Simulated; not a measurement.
# From PBE to G0W0: Al2O3 (Corundum)

Wanted: the gap of Al2O3 (Corundum) with a many-body correction, and the time that it takes.

Program: an electronic-structure code. Level of theory: PBE, then G0W0 on it, plane waves, PAW. Results are calculated unless marked as measured.

**What was measured.**

- Gap 8.7 eV: optical band gap of host from absorption; optical absorption, quoted from earlier work; bulk crystal (high-purity reference sample) (quoted in “Multi-petahertz electron interference in Cr:Al2O3 solid-state material”, 2018, pmc:5906618).

## (1) The starting structure

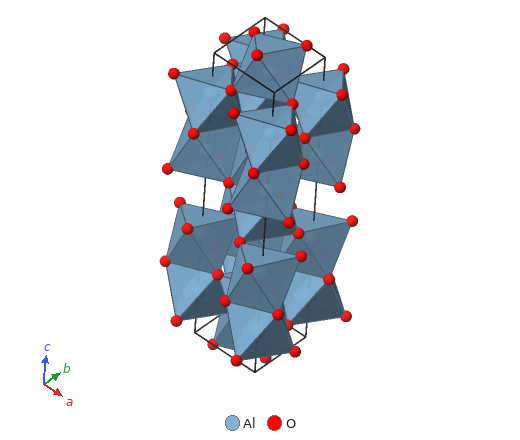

Start, viewed slightly off an axis; aluminium light blue, oxygen red. This picture shows the conventional cell, with its axes. Some periodic images of atoms are drawn too.

The cell and positions come from the Crystallography Open Database and are kept as given unless a step says otherwise. The default PAW set here is soft_2. Its files were made with PBE.

## (2) Bands along the symmetry lines

Levels along a band path and on the mesh show where this functional puts the band edges.

This step: DFT, PBE, plane waves, PAW.

input.yaml reads:

```yaml
crystal:
  lattice:
    - [2.38025, 1.3742379782, 4.3318666667]
    - [-2.38025, 1.3742379782, 4.3318666667]
    - [0.0, -2.7484759565, 4.3318666667]
  atoms:
    - { symbol: Al, position: [0.35216, 0.35216, 0.35216] }
    - { symbol: Al, position: [0.14784, 0.14784, 0.14784] }
    - { symbol: Al, position: [0.64784, 0.64784, 0.64784] }
    - { symbol: Al, position: [0.85216, 0.85216, 0.85216] }
    - { symbol: O, position: [0.55668, 0.94332, 0.25] }
    - { symbol: O, position: [0.25, 0.55668, 0.94332] }
    - { symbol: O, position: [0.94332, 0.25, 0.55668] }
    - { symbol: O, position: [0.44332, 0.05668, 0.75] }
    - { symbol: O, position: [0.75, 0.44332, 0.05668] }
    - { symbol: O, position: [0.05668, 0.75, 0.44332] }
kpoints:
  mp_grid: { grid: [6, 6, 6] }
  band_path:
    path:
      - [[0.0, 0.0, 0.0], [0.5, 0.5, 0.5], [0.76623952, 0.23376048, 0.5]]
      - [[0.5, -0.23376048, 0.23376048], [0.5, 0.0, 0.0], [0.0, 0.0, 0.0], [0.36688024, -0.36688024, 0.0]]
      - [[0.63311976, 0.0, 0.36688024], [0.5, 0.0, 0.5], [0.0, 0.0, 0.0]]
    npoints: 10
hamiltonian:
  xc: pbe
scf:
  occupations: { method: fermi_dirac, width: 0.02 }
  n_extra_bands: 7
output:
  eigenvalues: true
  forces: true
  stress: true
  write_density: true
  write_potential: true
  elf: true
  volumetric_format: npy
```

On the command line:

```
$ dft run input.yaml --threads 3 --pin off --max-ram 92160MiB --backend cuda --events-out ev --progress --plain --runs-dir out --devices 1 --max-vram 13GiB  # rebuilt from the run's record
```

Numbers of over 12 decimals in the logs are rounded to 6 here.

What it wrote:

```text
scf.n_extra_bands = 7 over 24 filled bands (N_el = 48.0): the run solves 31 bands
GPUs: using 1 of 1 available (devices: 1).
Engine: dft, x86_64-unknown-linux-gnu
Pseudopotentials: kind: paw
Pseudopotential: Al, paw, valence charge 3, recommended cutoff 420 eV (normal), Al.paw
Pseudopotential: O, paw, valence charge 6, recommended cutoff 420 eV (normal), O.paw
Functional definition: PBE
  parameter kappa = 0.804
  parameter beta = 0.066725
  exchange = pbe_x(kappa = kappa, mu = beta*pi^2/3)
  correlation = pbe_c(beta = beta)
device memory: the entry about to start is reckoned to put 1.6 GiB on a device that reports 52.7 GiB free (of which the cap on the GPU budget leaves the run 13.0 GiB)
GPU FFT provider: cuFFT
GPU libraries: cuBLAS 13.8.2, cuFFT 12.4.0, cuSOLVER 12.3.4
Crystal: 10 atoms, lattice volume = 85.018 Å³
Basis set: ecut = 420 eV, 1653 PW (Γ), exchange–correlation on 72×72×72 points (8 copies of the dense FFT grid, shifted against one another)
Bands: 31, of which v1, the nominal top of the filled ones, is band 24 counted from 1 (23 counted from 0)
Symmetry: 12 space group operations
Space group: R-3c (ITA 167), of the structure as read, at distance tolerance 4.4e-5 Å
k-points: 32 of 216
Non-local potential: Al, projectors of the file, l = 0: 2, l = 1: 2, l = 2: 1
Non-local potential: O, projectors of the file, l = 0: 2, l = 1: 2, l = 2: 1
PAW form: soft (Blöchl's): semilocal exchange-correlation on the pseudo side does not see the compensation charge
PAW one-centre angular grid: Al, 110 points (default); XC on 64 Gauss nodes
PAW one-centre angular grid: O, 110 points (default); XC on 64 Gauss nodes
Initial density: superposition of atomic densities (neutral atoms: chi_scale 0, normalization atom), corrected by the library's trained network
Initial wavefunctions: pseudopotential atomic-orbital guess
GPU buffer pool allocated for 46656 grid points (all kernels)
GPU transforms: local potential and band sums: pruned to the plane-wave sphere, on 36×36×36
Functional: x = pbe(κ = 0.804, μ = 0.219515), c = pbe(β = 0.066725)
SCF iter   1: F=—  HF=-5569.548875 eV  |F-HF|=—  |Δ(HF+E_count)|=         —  Δρ=1.66e-3  dr2=1.06e-3  ethr=1.77e-3  ⟨swp⟩=9.7  Hψ=5717  notcnv=0
preconditioner: auto → Resta (q_TF=auto, 2.480 Å⁻¹)  ε∞=3.7  [insulator: Δε(μ)=6.209 eV  Ē_g=16.861 eV  σ=0.020 eV  W_gap=1.00  n_scr=20 (ndim 8)  ℏωp=27.9 eV  f_vac=0.000  D(μ)=0.00/eV (n_scr^D=0)  ε∞_Penn≈3.7]
SCF iter   2: F=—  HF=-5569.550041 eV  |F-HF|=—  |Δ(HF+E_count)|=   1.17e-3  Δρ=8.81e-4  dr2=2.74e-4  ethr=2.21e-6  ⟨swp⟩=2.7  Hψ=2264  notcnv=0  defer=26
SCF iter   3: F=—  HF=-5569.550703 eV  |F-HF|=—  |Δ(HF+E_count)|=   6.62e-4  Δρ=1.75e-4  dr2=1.46e-5  ethr=5.70e-7  ⟨swp⟩=2.0  Hψ=1721  notcnv=0  defer=26
SCF iter   4: F=—  HF=-5569.550868 eV  |F-HF|=—  |Δ(HF+E_count)|=   1.65e-4  Δρ=4.34e-5  dr2=7.97e-7  ethr=3.04e-8  ⟨swp⟩=2.0  Hψ=1612  notcnv=0  defer=26
iter 5 did not close the SCF: its close was put off for the readings that it lacked (scf_convergence_deferred on its scf_iter line)
SCF iter   5: F=-5569.550868 eV  HF=-5569.550868 eV  |F-HF|=5.86e-8  |Δ(HF+E_count)|=   7.41e-7  Δρ=1.29e-5  dr2=8.42e-8  ethr=1.66e-9  ⟨swp⟩=2.0  Hψ=1725  notcnv=0  defer=26
SCF iter   6: F=-5569.550868 eV  HF=-5569.550868 eV  |F-HF|=1.60e-9  |Δ(HF+E_count)|=   1.98e-8  Δρ=2.24e-6  dr2=2.32e-9  ethr=1.75e-10  ⟨swp⟩=11.6  Hψ=6603  notcnv=0
SCF 1 converged in 6 iterations: F = -5569.550868 eV  dr2 = 2.32e-9
  greatest PAW one-centre occupation: 0.859 electrons in one spin orbital (limit 2), on the O atom at site 8 (counted from 0), in its partial waves of l = 0
device memory: the entry about to start is reckoned to put 3.1 GiB on a device that reports 42.6 GiB free (of which the cap on the GPU budget leaves the run 13.0 GiB)
NSCF: frozen V_eff on 73 k-points, pencils in batches of 32, up to order 140
SCF converged after 6 iterations
Free energy (F): -5569.550868 eV
Harris-Foulkes:  -5569.550868 eV  (|F-HF|=1.60e-9)
Internal energy: -5569.550868 eV  (E = F + TS)
E sigma→0 (E₀):  -5569.550868 eV
Fermi energy:    10.868631 eV
--- Per-component energies (eV) ---
  E_band       = 66.965504
  E_kinetic    = 1184.757189
  E_local      = -1979.098300  (includes V_loc(G=0)·N_el)
  E_nonlocal   = 324.568387
  E_hartree    = 734.070037
  E_xc         = -613.961188
  E_vxc        = -697.573883  (∫ρ·V_xc dr)
  E_paw        = -2822.171599  (= ΣΔE_a)
  E_vpaw       = -233.841840  (= ΣTr[D̂ρ^β])
  E_aug_tail   = 0.015174  (compensation charges beyond the density's cutoff)
  E_ewald      = -2397.730569
  E_smearing   = -0.000000  (= −TS)
  E_closure    = -0.000000  (closes the sum)
  Σ components = -5569.550868   (vs F -5569.550868, Δ=0.00e0)
--- Forces (eV/Å), atoms counted from 1 ---
  atom   1  Al    -0.00000000     0.00000000    -0.02900936
  atom   2  Al    -0.00000000    -0.00000000     0.02900936
  atom   3  Al     0.00000000    -0.00000000     0.02900936
  atom   4  Al     0.00000000     0.00000000    -0.02900936
  atom   5  O     -0.02508959    -0.00000000     0.00000000
  atom   6  O      0.01254480    -0.02172823    -0.00000000
  atom   7  O      0.01254480     0.02172823     0.00000000
  atom   8  O      0.02508959    -0.00000000     0.00000000
  atom   9  O     -0.01254480     0.02172823     0.00000000
  atom  10  O     -0.01254480    -0.02172823    -0.00000000
  max |Σ_I F_I| component: 1.50e-17 eV/Å
--- Stress (GPa, compression-positive) ---
        7.538154       0.000000       0.000000
        0.000000       7.538154       0.000000
        0.000000       0.000000       6.951241
  P = ⅓ Tr σ = 7.3425 GPa (73.425 kbar)
--- Band table (eV; the first three rows and the last of 32) ---
  k-point 0: bands = [... 20 lower, 7.2533, 7.7066, 7.7066, 7.7509, 13.9678, 16.9105, 18.5126, 19.2898, ... 3 higher]
  k-point 1: bands = [... 20 lower, 7.0658, 7.4032, 7.6666, 7.7001, 14.5977, 17.4177, 18.0775, 18.9780, ... 3 higher]
  k-point 2: bands = [... 20 lower, 6.9074, 7.1998, 7.5192, 7.5646, 15.9118, 17.5684, 17.9221, 18.2813, ... 3 higher]
  k-point 31: bands = [... 20 lower, 7.3683, 7.3683, 7.3683, 7.3683, 16.4293, 16.4293, 18.8590, 18.8590, ... 3 higher]
```

The job ended after 5.6 s (1 × NVIDIA H100 80GB HBM3 (shared by 6 runs) with 3 threads of AMD EPYC 7R13 (Zen 3), shared host; peak memory 0.95 GiB).

Numbers from this step:

```yaml
pressure: 7.343 GPa
filled_bands: 24
gap: 6.217 eV
valence_top_at: Γ
conduction_bottom_at: Γ
least_direct_gap: 6.217 eV
```

Over mesh and path the gap is 6.217 eV, direct, at k = Γ. The pressure in this cell is 7 GPa; the cell is kept.

The electronic bands at the labelled points (eV, zero at the top of the highest nominally filled band):

| point | band 21 | band 22 | band 23 | band 24 | band 25 | band 26 | band 27 | band 28 |
| --- | --- | --- | --- | --- | --- | --- | --- | --- |
| Γ | -0.50 | -0.04 | -0.04 | 0.00 | 6.22 | 9.16 | 10.76 | 11.54 |
| T | -0.38 | -0.38 | -0.38 | -0.38 | 8.68 | 8.68 | 11.11 | 11.11 |
| H2 | -0.85 | -0.85 | -0.51 | -0.51 | 9.71 | 9.71 | 10.13 | 10.13 |
| jump to H0 | -0.85 | -0.85 | -0.51 | -0.51 | 9.71 | 9.71 | 10.13 | 10.13 |
| L | -0.91 | -0.91 | -0.27 | -0.27 | 9.47 | 9.47 | 9.65 | 9.65 |
| Γ | -0.50 | -0.04 | -0.04 | 0.00 | 6.22 | 9.16 | 10.76 | 11.54 |
| S0 | -0.89 | -0.84 | -0.56 | -0.29 | 9.51 | 9.55 | 9.76 | 10.23 |
| jump to S2 | -0.89 | -0.84 | -0.56 | -0.29 | 9.51 | 9.55 | 9.76 | 10.23 |
| F | -1.03 | -0.92 | -0.74 | -0.26 | 9.64 | 9.73 | 9.94 | 10.41 |
| Γ | -0.50 | -0.04 | -0.04 | 0.00 | 6.22 | 9.16 | 10.76 | 11.54 |

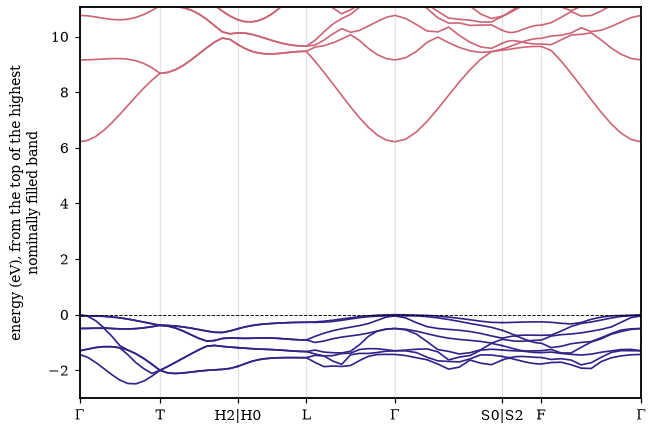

Electronic bands along the path; lines of filled and empty bands in two colours.

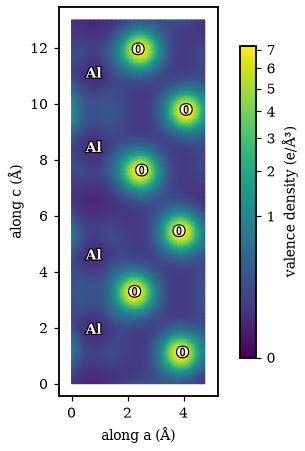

Valence density in the ac plane of the conventional cell at fractional y = 0.000, with atoms of Al and O within 0.2 Å of it. It is the smooth field of the valence electrons, not physical close to the nuclei. The map starts off the cell's origin, so that atoms lie inside it. The colour scale is stretched toward low values.

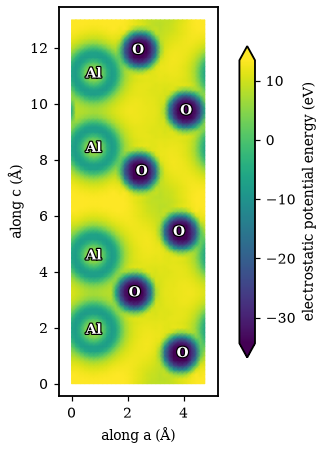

Electrostatic potential energy in the ac plane of the conventional cell at fractional y = 0.000, with atoms of Al and O within 0.2 Å of it. With pseudopotentials it is smooth inside the atoms' cores, unlike the true potential. The map starts off the cell's origin, so that atoms lie inside it.

(Part 1 of 2 ends here.)

[Paths, hosts, dates, memory and timing lines, banners, echoed tables and standing remarks are left out of the program output.]

[Logs are printed without paths, hosts, clocks, repeated set-up lines and the standing remarks that a program may print on its own settings, such as how far it seeks lower states.]

[Runs of the session that timed out or met a known fault of the program may be left out.]

[Cells called generated may have been cut or substituted from an entry of the Crystallography Open Database or the Materials Project.]

[Hosts, paths, dates, database ids (printed as entryN), source tags and the programs' standing remarks are cut or masked in the printed files.]

[Where an RPA ε∞ is given, it is that of the G0W0 mesh and is not shown converged in it. Names of k-points follow the symmetry that the program found, which can be lower than the space group named. Band edges on a path are those of the sampled points; other points can move an edge, and change direct to indirect where valleys lie close.]

[Hybrid gaps are those of their k-mesh and are not shown converged in it.]
